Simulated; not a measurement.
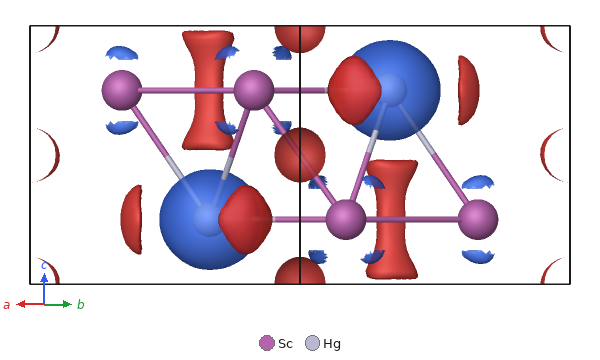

Figure. Sc₃Hg. Density of the crystal less the sum of free-atom densities: red surfaces at +0.03 and blue ones at −0.03 e/Å³, in the conventional cell seen along [110] (the regions close to the nuclei are left out). Cores are masked to 1.0 Å (Sc) and 0.9 Å (Hg).

Space group P6_3/mmc; the calculation finds a residual pressure of about −3 GPa at this fixed cell. The cell comes from a database of computed structures, not from a measurement.

The calculation used an electronic-structure code, DFT PBEsol, scalar-relativistic, plane waves, PAW.

In a PAW calculation such maps are meaningful between the atoms, not at the nuclei.

Input file:

```
crystal:
  lattice:
    - [6.2881855344, 0.0, 0.0]
    - [-3.1440927672, 5.4457284165, 0.0]
    - [0.0, 0.0, 5.21294537]
  atoms:
    - { symbol: Sc, position: [0.17039116, 0.34078232, 0.25] }
    - { symbol: Sc, position: [0.65921768, 0.82960884, 0.25] }
    - { symbol: Sc, position: [0.17039116, 0.82960884, 0.25] }
    - { symbol: Sc, position: [0.82960884, 0.65921768, 0.75] }
    - { symbol: Sc, position: [0.34078232, 0.17039116, 0.75] }
    - { symbol: Sc, position: [0.82960884, 0.17039116, 0.75] }
    - { symbol: Hg, position: [0.33333333, 0.66666667, 0.75] }
    - { symbol: Hg, position: [0.66666667, 0.33333333, 0.25] }
basis:
  ecutwfc: 420
  fft_grid_basis: typed
kpoints:
  mp_grid: { grid: [6, 6, 8] }
hamiltonian:
  xc: pbesol
  pseudopotentials: { kind: paw }
scf:
  occupations: { method: gaussian, width: 0.05 }
output:
  forces: true
  stress: true
  eigenvalues: true
  bader: true
  write_density: true
  volumetric_format: npy
  elf: true
```

Command:

```sh
dft run input.yaml --threads 2 --pin off --max-ram 4096MiB --backend cpu --events-out ev --progress --plain --runs-dir out
```

The picture shows the conventional cell (a = 6.29 Å, b = 6.29 Å, c = 5.21 Å, α = 90.00°, β = 90.00°, γ = 120.00°).

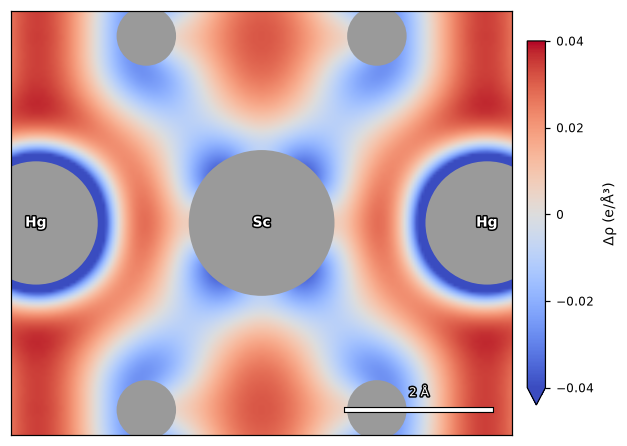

Also shown: a map on the (100) plane of the conventional cell, with grey discs over the atomic cores.

**Describe the bonding charge.**

Sc–Sc (3.07 Å): Δρ is −0.009 e/Å³ at the midpoint (this contact isn't in the plane drawn). Hg–Sc (3.14 Å): Δρ is +0.03 e/Å³ at the midpoint. Over the whole cell, outside the masked cores, the largest gain, 0.04 e/Å³, lies 2.3 Å from a scandium nucleus, and the largest loss lies at the edge of the masked core of Hg. The rearranged charge, half the integral of |Δρ|, is about 0.20 e an atom.

Run time: 68 s on 2 threads of Arm Neoverse N1 (shared host), peak memory 0.64 GiB.
